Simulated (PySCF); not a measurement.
**LiBr: bond curves at several levels of theory, part 1 of 2**

Aim: find the lowest electronic state of LiBr, scan its bond at several levels of theory, and get bond length, wavenumber and dissociation energy from each curve.

Method: Li pcseg-1, Br pcseg-1, no relativity; program: PySCF 2.14.0.

**The experiment to reproduce.**

From Huber and Herzberg, Constants of Diatomic Molecules, 1979, for the gas: bond length Re 2.17043 Å; harmonic wavenumber ωe 563.16 cm⁻¹.

The runs below are set against these values where they give the same quantity.

### 1 Input

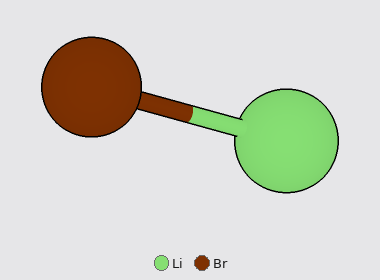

The two atoms at the starting distance (lithium green, bromine brown).

Settings of the job:

```yaml
atoms: Li, Br
charge: 0
basis: Li pcseg-1, Br pcseg-1
Hamiltonian: no relativity
basis_functions: 36
electrons_treated: 38
masses_in_u: 7.0160, 78.9183
levels: PBE0, PBE, r²SCAN, r²SCANh, B2PLYP, revPBE, HSE06, HF, MP2, SCS-MP2, CCSD, CCSD(T)
grid: 80 radial by 434 angular points
occupations: held fixed by the projection of orbital angular momentum
dissociation_limit: Li + Br, each in its ground configuration
starting_distance_in_angstrom: 2.400
values_of_2S_to_try: 0, 2
```

After the search, every level is run at each distance in turn; below they are sorted by level.

### 2 Which determinant to follow

At the starting distance of 2.400 Å the search finds these solutions (others can lie among them):

| 2Ms+1 | unpaired | term | E (eV) | ⟨S²⟩ | ⟨Lz²⟩ | μ (D) |
| --- | --- | --- | --- | --- | --- | --- |
| 1 | none | ¹Σ⁺ | 0.00 | 0.00 | 0.00 | -7.88 |
| 3 | σ ↑, π ↑ | ³Π | 4.33 | 2.00 | 1.00 | 3.79 |
| 1 | σ ↓, π ↑ | not assigned | 4.36 | 1.00 | 1.00 | 3.95 |
| 3 | σ ↑↑ | ³Σ⁺ | 4.88 | 2.00 | 0.00 | 3.65 |
| 3 | π ↑↑ | not assigned | 5.60 | 2.00 | 2.00 | 1.37 |
| 3 | π ↑↑ | not assigned | 5.73 | 2.00 | 2.00 | 1.39 |

A term symbol stands only where ⟨S²⟩ and ⟨Lz²⟩ are near those of a pure state. A positive dipole means Li(−)Br(+).

Followed over a short scan are these candidates:

| 2Ms+1 | unpaired | R at minimum (Å) | energy at minimum (eV) |
| --- | --- | --- | --- |
| 1 | none | 2.19 | 0.00 |
| 3 | σ ↑, π ↑ | not bracketed | ≤ 4.37 |

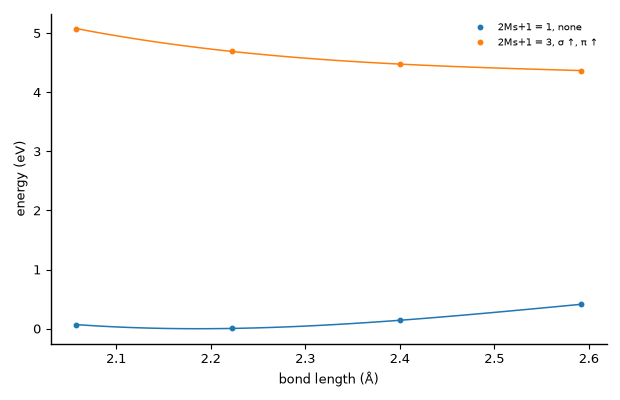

The followed solutions along the bond.

The search made 7 SCF attempts at the starting distance; with the short scans it took 3.5 s of wall time (1 thread, shared host).

### 3 The PBE0 curve of the state that the search chose

State followed: ¹Σ⁺ (singlet), closed shell. The scan is laid around 2.186 Å.

Output of the SCF at 2.186 Å:

```text
******** <class 'pyscf.dft.uks_symm.SymAdaptedUKS'> ********
method = SymAdaptedUKS
initial guess = minao
damping factor = 0
level_shift factor = 0
DIIS = <class 'pyscf.scf.diis.CDIIS'>
diis_start_cycle = 1
diis_space = 10
diis_damp = 0
SCF conv_tol = 1e-09
SCF conv_tol_grad = None
SCF max_cycles = 60
direct_scf = False
max_memory 909 MB (current use 244 MB)
number electrons alpha = 19  beta = 19
XC library pyscf.dft.libxc version 7.0.0
    S. Lehtola, C. Steigemann, M. J.T. Oliveira, and M. A.L. Marques.,  SoftwareX 7, 1–5 (2018)
XC functionals = PBE0
    C. Adamo and V. Barone.,  J. Chem. Phys. 110, 6158 (1999)
    M. Ernzerhof and G. E. Scuseria.,  J. Chem. Phys. 110, 5029 (1999)
small_rho_cutoff = 0
Overwritten attributes  get_j get_occ get_k get_hcore get_jk  of <class 'pyscf.dft.uks_symm.SymAdaptedUKS'>
Set gradient conv threshold to 3.16228e-05
init E= -2581.13820254935
cycle= 1 E= -2581.13411687112  delta_E= 0.00409  |g|= 0.00228  |ddm|= 0.0145
cycle= 2 E= -2581.13411944456  delta_E= -2.57e-06  |g|= 0.00204  |ddm|= 0.00743
cycle= 3 E= -2581.1341218212  delta_E= -2.38e-06  |g|= 0.000171  |ddm|= 0.0032
cycle= 4 E= -2581.13412183888  delta_E= -1.77e-08  |g|= 7.22e-05  |ddm|= 0.000255
cycle= 5 E= -2581.13412184306  delta_E= -4.18e-09  |g|= 1.1e-05  |ddm|= 0.000117
cycle= 6 E= -2581.1341218432  delta_E= -1.46e-10  |g|= 3.76e-07  |ddm|= 2.39e-05
Extra cycle  E= -2581.1341218432  delta_E=    0  |g|= 2.25e-07  |ddm|= 1.62e-06
converged SCF energy = -2581.1341218432  <S^2> = -1.4210855e-14  2S+1 = 1
```

The curve and what changes along it:

| R (Å) | E (eV) | μ (D) | Mulliken charge of Li (e) | Mayer bond order | ⟨S²⟩ | HOMO (eV) | LUMO (eV) |
| --- | --- | --- | --- | --- | --- | --- | --- |
| 1.8800 | 0.5292 | -5.77 | 0.52 | 0.88 | 0.00 | -7.21 | -1.27 |
| 1.9674 | 0.2379 | -6.12 | 0.56 | 0.82 | 0.00 | -7.06 | -1.34 |
| 2.0548 | 0.0748 | -6.47 | 0.58 | 0.78 | 0.00 | -6.90 | -1.40 |
| 2.1204 | 0.0162 | -6.73 | 0.59 | 0.75 | 0.00 | -6.79 | -1.46 |
| 2.1860 | 0.0000 | -7.00 | 0.60 | 0.74 | 0.00 | -6.69 | -1.51 |
| 2.2516 | 0.0171 | -7.27 | 0.61 | 0.72 | 0.00 | -6.59 | -1.57 |
| 2.3390 | 0.0796 | -7.63 | 0.62 | 0.70 | 0.00 | -6.45 | -1.64 |
| 2.4483 | 0.2032 | -8.08 | 0.63 | 0.69 | 0.00 | -6.29 | -1.74 |
| 2.5795 | 0.3939 | -8.63 | 0.63 | 0.67 | 0.00 | -6.11 | -1.87 |
| 2.7544 | 0.6850 | -9.36 | 0.64 | 0.65 | 0.00 | -5.89 | -2.03 |

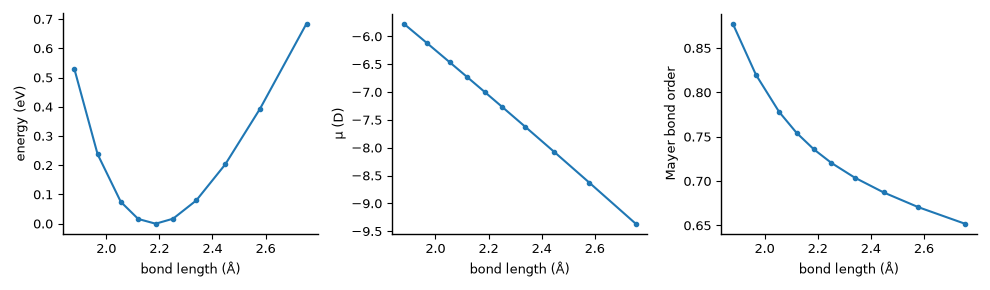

The PBE0 energy and properties against bond length.

Constants from the curve: Re = 2.183 Å, ωe = 575 cm⁻¹, ωexe = 3.43 cm⁻¹, αe = 0.00522 cm⁻¹, Be = 0.5493 cm⁻¹, De = 4.29 eV, μ = -6.99 D.

Orbitals nearest the gap at 2.186 Å:

| spin | orbital | ε (eV) | filled | made of |
| --- | --- | --- | --- | --- |
| both | σ | -18.86 | yes | Br s 98 % |
| both | σ | -7.43 | yes | Br p 90 % |
| both | π | -6.69 | yes | Br p 95 % |
| both | π | -6.69 | yes | Br p 95 % |
| both | σ | -1.51 | no | Li s 77 %, Li p 22 % |
| both | π | 0.46 | no | Li p 96 % |
| both | π | 0.46 | no | Li p 96 % |

Polarisability there: 33.4 bohr³ along the bond, 22.5 across it. Without diffuse functions these come out too small, above all across the bond.

### 4 Other states along the same grid

State 2: ³Π (triplet), unpaired electrons σ ↑, π ↑, an excited solution.

The SCF at the reference distance, 2.186 Å, printed:

```text
[... 13 set-up lines left out, the same as in an earlier log ...]
max_memory 909 MB (current use 274 MB)
number electrons alpha = 20  beta = 18
[... 7 set-up lines left out, the same as in an earlier log ...]
init E= -2580.96076974577
cycle= 1 E= -2580.95926674245  delta_E= 0.0015  |g|= 0.00111  |ddm|= 0.0166
cycle= 2 E= -2580.95926783473  delta_E= -1.09e-06  |g|= 0.000641  |ddm|= 0.00547
cycle= 3 E= -2580.95926816495  delta_E= -3.3e-07  |g|= 5.42e-05  |ddm|= 0.000894
cycle= 4 E= -2580.95926816967  delta_E= -4.72e-09  |g|= 1.24e-05  |ddm|= 0.000344
cycle= 5 E= -2580.9592681701  delta_E= -4.25e-10  |g|= 3.92e-06  |ddm|= 0.00013
Extra cycle  E= -2580.95926817012  delta_E= -1.64e-11  |g|= 2.25e-06  |ddm|= 1.83e-05
converged SCF energy = -2580.95926817012  <S^2> = 2.0019493  2S+1 = 3.0012993
```

No constants are quoted: no minimum is bracketed among the points kept.

Energy (eV) from the lowest point of the lowest state:

| R (Å) | lowest | state 2 |
| --- | --- | --- |
| 1.880 | 0.529 | 5.877 |
| 1.967 | 0.238 | 5.420 |
| 2.055 | 0.075 | 5.089 |
| 2.120 | 0.016 | 4.903 |
| 2.186 | 0.000 | 4.758 |
| 2.252 | 0.017 | 4.646 |
| 2.339 | 0.080 | 4.535 |
| 2.448 | 0.203 | 4.441 |
| 2.579 | 0.394 | 4.373 |
| 2.754 | 0.685 | 4.323 |

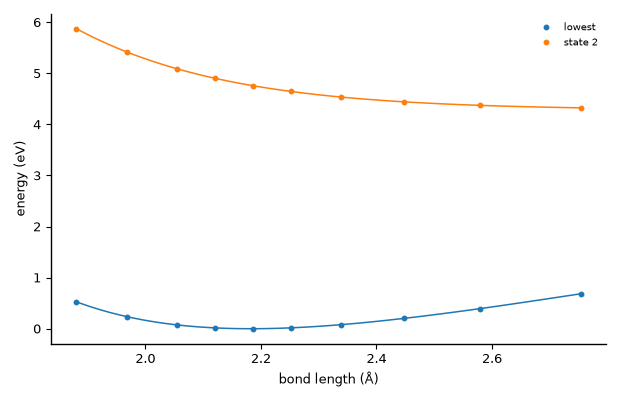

PBE0 curves of the followed states.

### 5 PBE (GGA)

The SCF at the reference distance, 2.186 Å, printed:

```text
[... 13 set-up lines left out, the same as in an earlier log ...]
max_memory 909 MB (current use 251 MB)
[... 3 set-up lines left out, the same as in an earlier log ...]
XC functionals = PBE
    J. P. Perdew, K. Burke, and M. Ernzerhof.,  Phys. Rev. Lett. 77, 3865 (1996)
    J. P. Perdew, K. Burke, and M. Ernzerhof.,  Phys. Rev. Lett. 78, 1396 (1997)
    J. P. Perdew, K. Burke, and M. Ernzerhof.,  Phys. Rev. Lett. 77, 3865 (1996)
    J. P. Perdew, K. Burke, and M. Ernzerhof.,  Phys. Rev. Lett. 78, 1396 (1997)
[... 2 set-up lines left out, the same as in an earlier log ...]
init E= -2581.0480969142
cycle= 1 E= -2581.04880134822  delta_E= -0.000704  |g|= 0.0166  |ddm|= 0.0808
cycle= 2 E= -2581.0486604847  delta_E= 0.000141  |g|= 0.0208  |ddm|= 0.0548
cycle= 3 E= -2581.04895373899  delta_E= -0.000293  |g|= 0.00133  |ddm|= 0.0342
cycle= 4 E= -2581.04895513841  delta_E= -1.4e-06  |g|= 0.000207  |ddm|= 0.00208
cycle= 5 E= -2581.04895516927  delta_E= -3.09e-08  |g|= 1.21e-05  |ddm|= 0.000266
cycle= 6 E= -2581.04895516941  delta_E= -1.35e-10  |g|= 1.32e-06  |ddm|= 2.5e-05
Extra cycle  E= -2581.04895516941  delta_E= 2.27e-12  |g|= 2e-06  |ddm|= 5.39e-06
converged SCF energy = -2581.04895516941  <S^2> = -1.0658141e-14  2S+1 = 1
```

Re = 2.186 Å, ωe = 568 cm⁻¹, ωexe = 3.47 cm⁻¹, αe = 0.00532 cm⁻¹, Be = 0.5476 cm⁻¹, De = 4.30 eV, μ = -6.68 D. 3.7 s of CPU time for 12 points, integrals apart.

### 6 r²SCAN (meta-GGA)

The SCF at the reference distance, 2.186 Å, printed:

```text
[... 17 set-up lines left out, the same as in an earlier log ...]
XC functionals = R2SCAN
    J. W. Furness, A. D. Kaplan, J. Ning, J. P. Perdew, and J. Sun.,  J. Phys. Chem. Lett. 11, 8208-8215 (2020)
    J. W. Furness, A. D. Kaplan, J. Ning, J. P. Perdew, and J. Sun.,  J. Phys. Chem. Lett. 11, 9248-9248 (2020)
    J. W. Furness, A. D. Kaplan, J. Ning, J. P. Perdew, and J. Sun.,  J. Phys. Chem. Lett. 11, 8208-8215 (2020)
    J. W. Furness, A. D. Kaplan, J. Ning, J. P. Perdew, and J. Sun.,  J. Phys. Chem. Lett. 11, 9248-9248 (2020)
[... 2 set-up lines left out, the same as in an earlier log ...]
init E= -2581.43097772992
cycle= 1 E= -2581.43125464877  delta_E= -0.000277  |g|= 0.00589  |ddm|= 0.0318
cycle= 2 E= -2581.43125388099  delta_E= 7.68e-07  |g|= 0.00597  |ddm|= 0.0166
cycle= 3 E= -2581.43128048117  delta_E= -2.66e-05  |g|= 0.000723  |ddm|= 0.00953
cycle= 4 E= -2581.43128065626  delta_E= -1.75e-07  |g|= 6.13e-05  |ddm|= 0.000908
cycle= 5 E= -2581.43128065846  delta_E= -2.2e-09  |g|= 6.41e-06  |ddm|= 8.54e-05
cycle= 6 E= -2581.43128065849  delta_E= -3.05e-11  |g|= 3.17e-07  |ddm|= 1.21e-05
Extra cycle  E= -2581.43128065849  delta_E= 4.55e-13  |g|= 3.73e-07  |ddm|= 1.07e-06
converged SCF energy = -2581.43128065849  <S^2> = -1.4210855e-14  2S+1 = 1
```

Re = 2.196 Å, ωe = 565 cm⁻¹, ωexe = 3.45 cm⁻¹, αe = 0.00517 cm⁻¹, Be = 0.5425 cm⁻¹, De = 4.42 eV, μ = -7.14 D. 5.2 s of CPU time for 12 points, integrals apart.

### 7 r²SCANh (hybrid meta-GGA)

Output of the SCF at 2.186 Å:

```text
[... 17 set-up lines left out, the same as in an earlier log ...]
XC functionals = HYB_MGGA_XC_R2SCANH
    M. Bursch, H. Neugebauer, S. Ehlert, and S. Grimme.,  J. Chem. Phys. 156, 134105 (2022)
[... 2 set-up lines left out, the same as in an earlier log ...]
init E= -2581.42806896818
cycle= 1 E= -2581.42825670428  delta_E= -0.000188  |g|= 0.00605  |ddm|= 0.0334
cycle= 2 E= -2581.42825714988  delta_E= -4.46e-07  |g|= 0.00646  |ddm|= 0.0188
cycle= 3 E= -2581.42828524039  delta_E= -2.81e-05  |g|= 0.00019  |ddm|= 0.00942
cycle= 4 E= -2581.42828526272  delta_E= -2.23e-08  |g|= 7.87e-06  |ddm|= 0.000266
cycle= 5 E= -2581.42828526276  delta_E= -4.37e-11  |g|= 3.55e-06  |ddm|= 1.52e-05
Extra cycle  E= -2581.42828526277  delta_E= -3.18e-12  |g|= 2.62e-06  |ddm|= 8.07e-06
converged SCF energy = -2581.42828526277  <S^2> = -1.0658141e-14  2S+1 = 1
```

Re = 2.194 Å, ωe = 568 cm⁻¹, ωexe = 3.44 cm⁻¹, αe = 0.00516 cm⁻¹, Be = 0.5436 cm⁻¹, De = 4.41 eV, μ = -7.18 D.

(Continued in part 2 of 2.)
